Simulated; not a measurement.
# GeF4 (model structure): what the settings do to the optical spectrum, part 2 of 2

Aim: to see which settings the spectrum of GeF4 (model structure) depends on, and what each costs. The structure is a model built here, which may or may not match a known phase.

DFT, PBE, plane-wave PAW, default files, scalar-relativistic, independent-particle optical response without local fields.

So far. Step 4 (Spin-orbit coupling): The static polarisability hardly moves (0.4815 to 0.4816 Å), the least direct gap goes from 4.68 to 4.66 eV, the onset stays at 4.70 eV and the strongest peak stays at 11.5 eV, at 8.1 times the base run's time. Step 5 (Biaxial strain, x +4.0 %, y +4.0 %): The static polarisability goes from 0.481 to 0.503 Å, the least direct gap goes from 4.68 to 4.33 eV, the onset goes from 4.70 to 4.34 eV and the strongest peak, at 11.5 eV before, now lies at 10.8 eV, at about the same cost.

## 7. Sum at the mesh points, 13×13×1

How good is the plain sum over mesh points?

The input, input.yaml:

```yaml
crystal:
  lattice:
    - [3.8438722143, 0.0, 0.0]
    - [3.8438722143, 3.8438722143, 0.0]
    - [0.0, 0.0, 18.43]
  atoms:
    - { symbol: Ge, position: [0.0, 0.0, 0.5] }
    - { symbol: F, position: [0.5, 0.5, 0.5] }
    - { symbol: F, position: [0.5, 0.0, 0.5] }
    - { symbol: F, position: [0.0, 0.0, 0.5930203843] }
    - { symbol: F, position: [0.0, 0.0, 0.4069796157] }
kpoints:
  mp_grid: { grid: [10, 10, 1] }
scf:
  occupations: { method: fixed }
hamiltonian:
  xc: pbe
  pseudopotentials: { kind: paw }
output:
  optics:
    e_range: [0, 15]
    de: 0.05
    sigma: 0.1
    nscf_kmesh: { grid: [13, 13, 1] }
    kdotp_interpolation: "off"
    bands: { spectra_wanted_up_to: 15 }
```

Command:

```bash
dft run input.yaml --threads 4 --pin off --max-ram 8192MiB --backend cpu --events-out ev --progress --plain --runs-dir out
```

Numbers of over 12 decimals in the logs are rounded to 6 here.

The program printed:

```text
[...]
Crystal: 5 atoms, lattice volume = 272.310 Å³
Basis set: ecut = 420 eV, 5341 PW (Γ)
Bands: 26, of which v1, the nominal top of the filled ones, is band 21 counted from 1 (20 counted from 0)
[...]
k-points: 21 of 100
[...]
SCF 1 converged in 9 iterations: F = -7528.724794 eV  dr2 = 2.43e-12
[...]
SCF converged after 9 iterations
Free energy (F): -7528.724794 eV
[...]
Fermi energy:    -7.975093 eV
[...]
(head of the table of spectra)
# eps_inf(xx yy zz) = 1.328311 1.328311 1.374288
# eps_inf_bands = all
# eps_inf_summed_bands(xx yy zz) = 1.264089 1.264089 1.313198
# eps_inf_completed(xx yy zz) = 1.328311 1.328311 1.374288
# k_sum = mesh_points (output.optics.kdotp_interpolation: off)
# eps_inf_relative_error = 0.0019
# f_sum_n_eff(xx yy zz) = 9.421340 9.421340 9.957259 of n_electrons = 42.000000
# f_sum_n_eff_momentum_only(xx yy zz) = 8.975557 8.975557 9.650684
# n_bands = 50
# n_bands_set_by = photon_energy
# valid_up_to_ev = 19.360996
# evaluated_top_ev = 46.350000
# all_electron_strengths = true
# band_completion = completed
# lanczos_steps = 10
# wanted_up_to_ev = 15.000000
```

Run time: 12 s. Hardware: 4 threads of Intel Xeon Platinum 8375C at 2.90GHz (Ice Lake), shared host; peak memory 0.87 GiB.

Numbers from this step:

- static polarisability along x: 0.4815 Å
- least direct gap on the mesh: 4.677 eV
- bands summed: 50
- spectra valid up to: 19.36 eV
- electrons in the f-sum: 9.421

The sum runs over mesh points 0.18 Å⁻¹ apart with no interpolation, so peaks are partly noise of the mesh and static values carry its error.

The absorbance of the free sheet has structure finer than the step of the table below, so its rows give means over 1 eV, whole bins alone (the curve runs from 0 to 15 eV). Peaks (eV: height): base run 8.2: 3.18, 10.8: 6.20, 11.5: 6.43, 12.2: 4.89, 13.5: 5.67; sum at the mesh points, 13×13×1 10.5: 5.90, 10.8: 6.33, 11.6: 7.23, 12.2: 5.93, 13.2: 6.13, 13.7: 5.74, 14.6: 4.26.

The runs together. Table of absorbance of the free sheet by photon energy; means over each step:

| photon energy (eV) | base run (%) | sum at the mesh points, 13×13×1 (%) |
| --- | --- | --- |
| 4 | 1.5e-4 | 2.0e-4 |
| 5 | 0.623 | 0.635 |
| 6 | 1.19 | 1.17 |
| 7 | 1.53 | 1.51 |
| 8 | 1.69 | 1.70 |
| 9 | 0.486 | 0.493 |
| 10 | 2.35 | 2.37 |
| 11 | 5.48 | 5.46 |
| 12 | 4.58 | 4.70 |
| 13 | 4.24 | 4.07 |
| 14 | 3.84 | 3.87 |

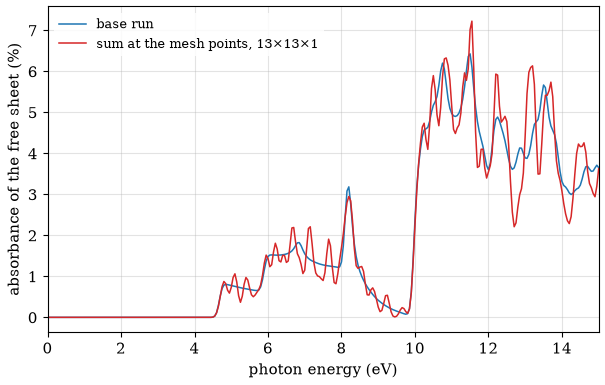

Absorbance of the free sheet against photon energy.

The static polarisability hardly moves (0.4815 to 0.4815 Å) and the least direct gap stays at 4.68 eV, in 60 % of the base run's time.

## 8. Functional LDA

Another local or semilocal functional on the same cell shows how much of the result is the choice of functional.

This step: DFT, LDA, plane-wave PAW, default files, scalar-relativistic, independent-particle optical response without local fields.

Edit input.yaml of step 7 so:

```diff
@@ -16,3 +16,3 @@
 hamiltonian:
-  xc: pbe
+  xc: lda
   pseudopotentials: { kind: paw }
@@ -23,4 +23,3 @@
     sigma: 0.1
-    nscf_kmesh: { grid: [13, 13, 1] }
-    kdotp_interpolation: "off"
+    nscf_kmesh: { grid: [14, 14, 1] }
     bands: { spectra_wanted_up_to: 15 }
```

The program printed:

```text
[...]
Crystal: 5 atoms, lattice volume = 272.310 Å³
Basis set: ecut = 420 eV, 5341 PW (Γ)
Bands: 26, of which v1, the nominal top of the filled ones, is band 21 counted from 1 (20 counted from 0)
[...]
k-points: 21 of 100
[...]
SCF 1 converged in 9 iterations: F = -7390.825964 eV  dr2 = 7.65e-12
[...]
SCF converged after 9 iterations
Free energy (F): -7390.825964 eV
[...]
Fermi energy:    -8.268889 eV
[...]
(head of the table of spectra)
# eps_inf(xx yy zz) = 1.340294 1.340294 1.386578
# eps_inf_bands = all
# eps_inf_summed_bands(xx yy zz) = 1.277430 1.277430 1.327054
# eps_inf_completed(xx yy zz) = 1.340294 1.340294 1.386578
# k_sum = mesh_cells
# eps2_relative_error = 0.0008
# eps_inf_relative_error = 0.0069
# f_sum_n_eff(xx yy zz) = 9.721143 9.721143 10.273516 of n_electrons = 42.000000
# f_sum_n_eff_momentum_only(xx yy zz) = 9.292591 9.292591 9.991736
# n_bands = 50
# n_bands_set_by = photon_energy
# valid_up_to_ev = 19.461601
# evaluated_top_ev = 46.700000
# all_electron_strengths = true
# band_completion = completed
# lanczos_steps = 10
# wanted_up_to_ev = 15.000000
# change_inside_cells = 0.0016 (estimated)
```

It took 21 s on 4 threads; peak memory 1.2 GiB; 82 s of CPU time.

This step gave:

- static polarisability along x: 0.4991 Å
- onset (0.5 % absorbance, or the direct gap if higher): 4.534 eV
- strongest absorbance peak: 11.28 eV
- peak absorbance: 6.704 %
- least direct gap on the mesh: 4.516 eV
- spectra valid up to: 19.46 eV
- program's estimate of the k-sum error in Im epsilon: 0.08 %
- electrons in the f-sum: 9.721

The absorbance of the free sheet has structure finer than the step of the table below, so its rows give means over 1 eV, whole bins alone (the curve runs from 0 to 15 eV). Peaks (eV: height): base run 8.2: 3.18, 10.8: 6.20, 11.5: 6.43, 12.2: 4.89, 13.5: 5.67; functional LDA 8.1: 3.26, 10.7: 6.34, 11.3: 6.67, 13.7: 5.40.

The runs together. Absorbance of the free sheet against photon energy; means over each step:

| photon energy (eV) | base run (%) | functional LDA (%) |
| --- | --- | --- |
| 3 | 0 | 0 |
| 4 | 1.5e-4 | 0.0185 |
| 5 | 0.623 | 0.714 |
| 6 | 1.19 | 1.35 |
| 7 | 1.53 | 1.47 |
| 8 | 1.69 | 1.67 |
| 9 | 0.486 | 0.376 |
| 10 | 2.35 | 2.90 |
| 11 | 5.48 | 5.91 |
| 12 | 4.58 | 4.62 |
| 13 | 4.24 | 4.01 |
| 14 | 3.84 | 3.91 |

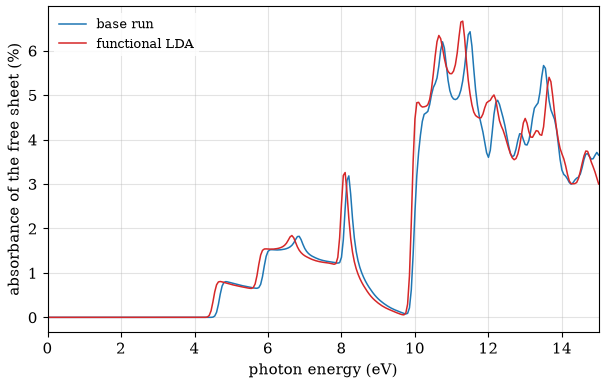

Absorbance of the free sheet against photon energy.

The static polarisability goes from 0.481 to 0.499 Å, the least direct gap goes from 4.68 to 4.52 eV, the onset goes from 4.70 to 4.53 eV and the strongest peak goes from 11.5 to 11.3 eV, at about the same cost.

## 9. The ladder

Missteps, static runs and runs along another axis are left out of this table.

Times are for 4 threads of Intel Xeon Platinum 8375C at 2.90GHz (Ice Lake), shared host. The runs compared:

| no. | run | static polarisability along x (Å) | least direct gap on the mesh (eV) | time | memory (GiB) |
| --- | --- | --- | --- | --- | --- |
| 1 | spectrum | 0.4815 | 4.677 | 19 s | 1.2 |
| 2 | spin-orbit coupling | 0.4816 | 4.660 | 2.6 min | 2.9 |
| 3 | biaxial strain, x +4.0 %, y +4.0 % | 0.5026 | 4.328 | 22 s | 1.2 |
| 4 | sum at the mesh points, 13×13×1 (k not converged) | 0.4815 | 4.677 | 12 s | 0.87 |
| 5 | functional LDA | 0.4991 | 4.516 | 21 s | 1.2 |

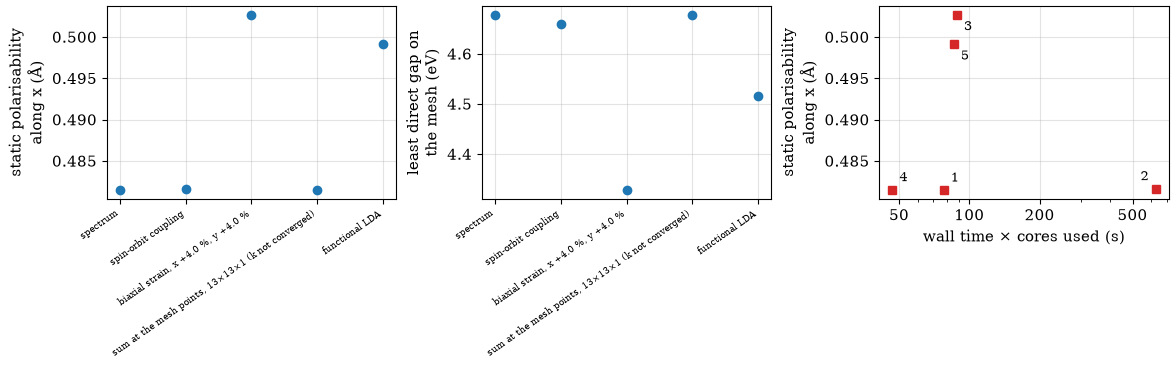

The series as plots; the last panel sets the first result against cost, with the runs numbered as in the table.

## 10. Results

```json
{
  "static polarisability along x": "0.481 Å",
  "onset (0.5 % absorbance, or the direct gap if higher)": "4.70 eV",
  "strongest absorbance peak": "11.5 eV",
  "peak absorbance": "6.45 %"
}
```

**Reading.** The static polarisability, missteps apart, moves most in “biaxial strain, x +4.0 %, y +4.0 %” (+4 %) and “functional LDA” (+4 %). It changes by under 1 % in “spin-orbit coupling” and “sum at the mesh points, 13×13×1”. In the base run the highest peak of the absorbance is 6.4 % of normally incident light, at 11.48 eV (E ∥ x, up to 15 eV). Across the runs of step 9 the static polarisability along x runs from 0.481 Å (spectrum) to 0.503 Å (biaxial strain, x +4.0 %, y +4.0 %), while the wall time spans a factor of 13. Excitons and phonon-assisted transitions are missing, and so are local fields; PBE gaps are as a rule too small, which pulls the onset down and the polarisability up. In the base run ε includes the program's bounded estimate of what the bands above those summed add. In the base run the cell is 18.4 Å high, and the in-plane polarisability is (ε − 1) times that height over 4π; a run in another cell uses its own height.

[Logs are printed without paths, hosts, clocks, repeated set-up lines and the standing remarks that a program may print on its own settings, such as how far it seeks lower states.]

[Hosts, paths, dates, database ids (printed as entryN), source tags and the programs' standing remarks are cut or masked in the printed files.]
